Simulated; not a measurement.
# LiNbO3: interstitial F, part 4 of 4

What does interstitial F do to the electrons of LiNbO3? The defect is relaxed in a supercell and its densities are compared with the perfect crystal's.

DFT PBE, scalar-relativistic, plane waves, PAW. Earlier steps stand in the parts before.

## 5. Energy-resolved densities of the defect cell

Contents of input.yaml:

```yaml
crystal:
  lattice:
    - [-5.1378, -2.96631, 4.499567]
    - [5.1378, -2.96631, 4.499567]
    - [0.0, 5.93262, 4.499567]
  atoms:
    - { symbol: Li, position: [0.2133693209, 0.2068153743, 0.210299323] }
    - { symbol: Li, position: [0.713491293, 0.7180931423, 0.2167849159] }
    - { symbol: Li, position: [0.715621592, 0.2193222823, 0.7146620535] }
    - { symbol: Li, position: [0.2260292804, 0.7138858283, 0.7067572237] }
    - { symbol: Li, position: [0.7134867281, 0.2100388965, 0.2094091159] }
    - { symbol: Li, position: [0.2162231798, 0.7256382245, 0.2296888186] }
    - { symbol: Li, position: [0.210144423, 0.2199106381, 0.7166579089] }
    - { symbol: Li, position: [0.7131459425, 0.7113771014, 0.7116268827] }
    - { symbol: Nb, position: [-0.0078369284, -0.0086752284, -0.0125910856], spin: -0.01 }
    - { symbol: Nb, position: [0.4882531254, 0.4892958037, -0.0037605846] }
    - { symbol: Nb, position: [0.492906132, -0.0043186658, 0.4942456282] }
    - { symbol: Nb, position: [-0.004986866, 0.4999026981, 0.4893769999] }
    - { symbol: Nb, position: [0.4919179565, -0.003804381, -0.0077535581] }
    - { symbol: Nb, position: [-0.0032742574, 0.4927514314, -0.0024264706] }
    - { symbol: Nb, position: [-0.0068022421, 0.0054363038, 0.4892857018] }
    - { symbol: Nb, position: [0.4938380142, 0.4919026251, 0.4960142787] }
    - { symbol: O, position: [0.5736015266, 0.4394789214, 0.2639909971] }
    - { symbol: O, position: [0.0797348772, 0.9648730965, 0.2495879255], spin: 0.01 }
    - { symbol: O, position: [0.0790703548, 0.4687171328, 0.7539272603], spin: 0.01 }
    - { symbol: O, position: [0.5797803789, 0.9453917976, 0.7595380742], spin: 0.01 }
    - { symbol: O, position: [0.753871627, 0.0914987515, 0.455317743] }
    - { symbol: O, position: [0.2585575322, 0.5872909318, 0.4543704697] }
    - { symbol: O, position: [0.2574699744, 0.0878731119, 0.9501553064], spin: 0.01 }
    - { symbol: O, position: [0.7465928022, 0.5436616127, 0.9750253905], spin: 0.01 }
    - { symbol: O, position: [0.9532410599, 0.2555037956, 0.0696504584], spin: 0.01 }
    - { symbol: O, position: [0.4512087132, 0.7535269328, 0.0881921173], spin: 0.14 }
    - { symbol: O, position: [0.4479962439, 0.2577713405, 0.5890151756] }
    - { symbol: O, position: [0.9475061806, 0.7665691885, 0.5470339144] }
    - { symbol: O, position: [0.2533142858, 0.4377440924, 0.0880371084] }
    - { symbol: O, position: [0.7552272807, 0.9648675243, 0.0941261345], spin: 0.01 }
    - { symbol: O, position: [0.7594758999, 0.4562942954, 0.5817738877] }
    - { symbol: O, position: [0.2549132985, 0.952755577, 0.5793030977] }
    - { symbol: O, position: [0.4462185526, 0.0794140464, 0.2596841579] }
    - { symbol: O, position: [0.9546074094, 0.5917677163, 0.2488808303] }
    - { symbol: O, position: [0.9600719683, 0.0995407369, 0.7535434678] }
    - { symbol: O, position: [0.4537201981, 0.5810960002, 0.760563555] }
    - { symbol: O, position: [0.085300264, 0.266624654, 0.4419041722] }
    - { symbol: O, position: [0.5798124188, 0.7586424116, 0.4509657071] }
    - { symbol: O, position: [0.5750592771, 0.2510330227, 0.9487996322] }
    - { symbol: O, position: [0.1565359592, 0.7638745246, 0.9639339141], spin: 0.57 }
    - { symbol: F, position: [0.9026773333, 0.7803741692, 0.8612021238], spin: 0.13 }
magnetization:
  spin_polarized: true
basis:
  ecutwfc: 420
  fft_grid_basis: typed
kpoints:
  mp_grid: { grid: [3, 3, 3] }
hamiltonian:
  xc: pbe
  pseudopotentials: { kind: paw }
scf:
  occupations: { method: gaussian, width: 0.05 }
  n_extra_bands: 15
output:
  forces: true
  stress: false
  eigenvalues: true
  bader: false
  write_density: false
  volumetric_format: npy
  populations: true
  band_densities:
    - { e_range: [-0.94, -0.33] }
    - { e_range: [0.33, 0.94] }
    - { e_range: [0.31, 0.42] }
    - { e_range: [6.15, 6.57] }
  dos:
    e_range: [-30, 8]
    de: 0.02
    method: { smearing: { sigma: 0.03, scheme: gaussian } }
    projected: { site_lists: { F: [F], Li: [Li], Nb: [Nb], O: [O] } }
checkpoint:
  read: start.run
  write: ck
  compress: false
  write_wavefunctions: false
  write_every: 100000
```

Launch:

```
$ dft run input.yaml --threads 4 --pin off --max-ram 10240MiB --backend cpu --events-out ev --progress --plain --runs-dir out
```

The log of the run, shortened:

```text
Warning: the band count 155 (scf.n_extra_bands) hosts the net moment |M| = 0.9000 μB (N_el = 279) but caps the reachable moment at 2·n_bands − N_el = 31.0000 μB, below the 181 bands that the automatic rule leaves for it — a moment growing past the seed, or the majority channel's smearing [...]
Warning: checkpoint.read: spin seed differs: saved 76c52f5fbaec…, current 712c1862c5c6…; the loaded state replaces the seed-built initial guess (but the starting_ns of a DFT+U solve that opens without the state's occupation matrices), so the run may converge into the producing seed's [...]
Warning: RAYON_NUM_THREADS=4 ignored (pool sized by the plan → 4); use --threads N
[...]
    31      O      6.6935     0.0008
    32      O      6.6771     0.0007
    33      O      6.6970     0.0018
    34      O      6.7055     0.0002
    35      O      6.6964     0.0011
    36      O      6.6845     0.0003
    37      O      6.6970     0.0028
    38      O      6.6724     0.0029
    39      O      6.5515     0.6588
    40      F      7.4031     0.1323
  spilling = 0.005342 (of n_electrons = 279.000000)
--- Band densities, each state counted as filled ---
  window                                       electrons  max residual (eV)  cut levels
  e_range: [-0.94, -0.33]            8.481481 + 8.333333             7.7e-7           0
  e_range: [0.33, 0.94]              0.000000 + 1.000000             1.9e-6           0
  e_range: [0.31, 0.42]              0.000000 + 1.000000             1.9e-6           0
  e_range: [6.15, 6.57]              1.000000 + 1.000000             1.4e-6           0
```

It took 6.8 min on 4 threads of Arm Neoverse N1, shared host; peak memory 2.7 GiB.

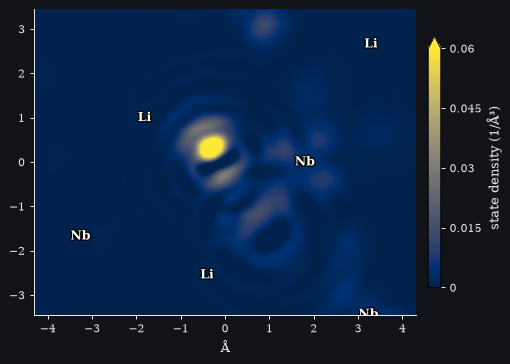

Density of the Kohn–Sham states between +0.31 and +0.42 eV from the Fermi level, scaled to one electron: a map on a plane through the defect site (centre) and two of its neighbours.

*Describe this state.*

The state is localised: about 75 % lies on the atoms within 3.2 Å of the site, which are 30 % of all atoms; mostly on one O atom 2.1 Å from the site (55 %), one O atom 3.9 Å from the site (15 %) and the F atom at the site (15 %).
Its character is O 2p (80 %) and F 2p (10 %).
The window holds 1 spin-orbital, empty, all of one spin.
The perfect supercell's gap is 2.7 eV at this level.

## 6. The defect with charge -1

Contents of input.yaml:

```yaml
crystal:
  lattice:
    - [-5.1378, -2.96631, 4.499567]
    - [5.1378, -2.96631, 4.499567]
    - [0.0, 5.93262, 4.499567]
  atoms:
    - { symbol: Li, position: [0.2133693209, 0.2068153743, 0.210299323] }
    - { symbol: Li, position: [0.713491293, 0.7180931423, 0.2167849159] }
    - { symbol: Li, position: [0.715621592, 0.2193222823, 0.7146620535] }
    - { symbol: Li, position: [0.2260292804, 0.7138858283, 0.7067572237] }
    - { symbol: Li, position: [0.7134867281, 0.2100388965, 0.2094091159] }
    - { symbol: Li, position: [0.2162231798, 0.7256382245, 0.2296888186] }
    - { symbol: Li, position: [0.210144423, 0.2199106381, 0.7166579089] }
    - { symbol: Li, position: [0.7131459425, 0.7113771014, 0.7116268827], spin: 0.2 }
    - { symbol: Nb, position: [-0.0078369284, -0.0086752284, -0.0125910856] }
    - { symbol: Nb, position: [0.4882531254, 0.4892958037, -0.0037605846] }
    - { symbol: Nb, position: [0.492906132, -0.0043186658, 0.4942456282] }
    - { symbol: Nb, position: [-0.004986866, 0.4999026981, 0.4893769999] }
    - { symbol: Nb, position: [0.4919179565, -0.003804381, -0.0077535581] }
    - { symbol: Nb, position: [-0.0032742574, 0.4927514314, -0.0024264706] }
    - { symbol: Nb, position: [-0.0068022421, 0.0054363038, 0.4892857018] }
    - { symbol: Nb, position: [0.4938380142, 0.4919026251, 0.4960142787] }
    - { symbol: O, position: [0.5736015266, 0.4394789214, 0.2639909971] }
    - { symbol: O, position: [0.0797348772, 0.9648730965, 0.2495879255] }
    - { symbol: O, position: [0.0790703548, 0.4687171328, 0.7539272603] }
    - { symbol: O, position: [0.5797803789, 0.9453917976, 0.7595380742] }
    - { symbol: O, position: [0.753871627, 0.0914987515, 0.455317743] }
    - { symbol: O, position: [0.2585575322, 0.5872909318, 0.4543704697] }
    - { symbol: O, position: [0.2574699744, 0.0878731119, 0.9501553064] }
    - { symbol: O, position: [0.7465928022, 0.5436616127, 0.9750253905] }
    - { symbol: O, position: [0.9532410599, 0.2555037956, 0.0696504584] }
    - { symbol: O, position: [0.4512087132, 0.7535269328, 0.0881921173], spin: 0.14 }
    - { symbol: O, position: [0.4479962439, 0.2577713405, 0.5890151756] }
    - { symbol: O, position: [0.9475061806, 0.7665691885, 0.5470339144] }
    - { symbol: O, position: [0.2533142858, 0.4377440924, 0.0880371084] }
    - { symbol: O, position: [0.7552272807, 0.9648675243, 0.0941261345] }
    - { symbol: O, position: [0.7594758999, 0.4562942954, 0.5817738877] }
    - { symbol: O, position: [0.2549132985, 0.952755577, 0.5793030977] }
    - { symbol: O, position: [0.4462185526, 0.0794140464, 0.2596841579] }
    - { symbol: O, position: [0.9546074094, 0.5917677163, 0.2488808303] }
    - { symbol: O, position: [0.9600719683, 0.0995407369, 0.7535434678], spin: 0.2 }
    - { symbol: O, position: [0.4537201981, 0.5810960002, 0.760563555] }
    - { symbol: O, position: [0.085300264, 0.266624654, 0.4419041722] }
    - { symbol: O, position: [0.5798124188, 0.7586424116, 0.4509657071] }
    - { symbol: O, position: [0.5750592771, 0.2510330227, 0.9487996322] }
    - { symbol: O, position: [0.1565359592, 0.7638745246, 0.9639339141], spin: 0.57 }
    - { symbol: F, position: [0.9026773333, 0.7803741692, 0.8612021238], spin: 0.13 }
magnetization:
  spin_polarized: true
total_charge: -1
basis:
  ecutwfc: 420
  fft_grid_basis: typed
kpoints:
  mp_grid: { grid: [3, 3, 3] }
hamiltonian:
  xc: pbe
  pseudopotentials: { kind: paw }
scf:
  occupations: { method: gaussian, width: 0.05 }
output:
  forces: true
  stress: false
  eigenvalues: true
  bader: true
  write_density: true
  volumetric_format: npy
  populations: true
```

Launch:

```
$ dft run input.yaml --threads 4 --pin off --max-ram 10240MiB --backend cpu --events-out ev --progress --plain --runs-dir out
```

The log of the run, shortened:

```text
Warning: RAYON_NUM_THREADS=4 ignored (pool sized by the plan → 4); use --threads N
[...]
Pseudopotentials: kind: paw
Pseudopotential: Li, paw, valence charge 3, recommended cutoff 420 eV (normal), Li.paw
Pseudopotential: Nb, paw, valence charge 13, recommended cutoff 420 eV (normal), Nb.paw
Pseudopotential: O, paw, valence charge 6, recommended cutoff 420 eV (normal), O.paw
Pseudopotential: F, paw, valence charge 7, recommended cutoff 420 eV (normal), F.paw
Functional definition: PBE
[...]
Crystal: 41 atoms, lattice volume = 411.449 Å³
[...]
WARN: the starting moments were not kept: the SCF closed with an absolute magnetisation of 3.3e-6 μB, where they sum to 1.24 μB in size (5 sites). That is at most 0.1 of that sum. Measured as dr2_m measures the in/out step, that magnetisation stands 2.4e-12 eV from none, at or under the [...]
    27      O     -1.1571     0.0026     0.0000
    28      O     -1.2258     0.0020     0.0000
    29      O     -1.2505     0.0017     0.0000
    30      O     -1.2367     0.0020     0.0000
    31      O     -1.2255     0.0020     0.0000
    32      O     -1.2157     0.0024     0.0000
    33      O     -1.2328     0.0017     0.0000
    34      O     -1.2468     0.0018     0.0000
    35      O     -1.2316     0.0022     0.0000
    36      O     -1.2305     0.0022     0.0000
    37      O     -1.2293     0.0020     0.0000
    38      O     -1.2285     0.0020     0.0000
    39      O     -1.1910     0.0007     0.0000
    40      F     -0.7489     0.0004     0.0000
  estimated error of the sums over rays = 7.4e-4 e
```

Run time: 8.8 min. Hardware: 4 threads of Arm Neoverse N1, shared host; peak memory 2.6 GiB.

## 7. What came out

This closing draws on all 4 parts.

```
                                quantity                                    value
gap of the perfect supercell on its mesh                                  2.68 eV
                          neutral defect  moment 1.00 μB, largest force 0.04 eV/Å
                               charge -1  moment 0.00 μB, largest force 3.56 eV/Å
```

What this shows: The supercell carries 1.0 μB. The unpaired spin is localised: about 80 % lies on the atoms within 3.2 Å of the site, which are 30 % of all atoms; mostly on one O atom 2.1 Å from the site (60 %), one O atom 3.9 Å from the site (15 %) and the F atom at the site (15 %). The state is localised: about 75 % lies on the atoms within 3.2 Å of the site, which are 30 % of all atoms; mostly on one O atom 2.1 Å from the site (55 %), one O atom 3.9 Å from the site (15 %) and the F atom at the site (15 %). Its character is O 2p (80 %) and F 2p (10 %). In a cell this small the defect feels its images, so levels broaden into bands. A semilocal functional narrows the host's gap and tends to spread defect states.
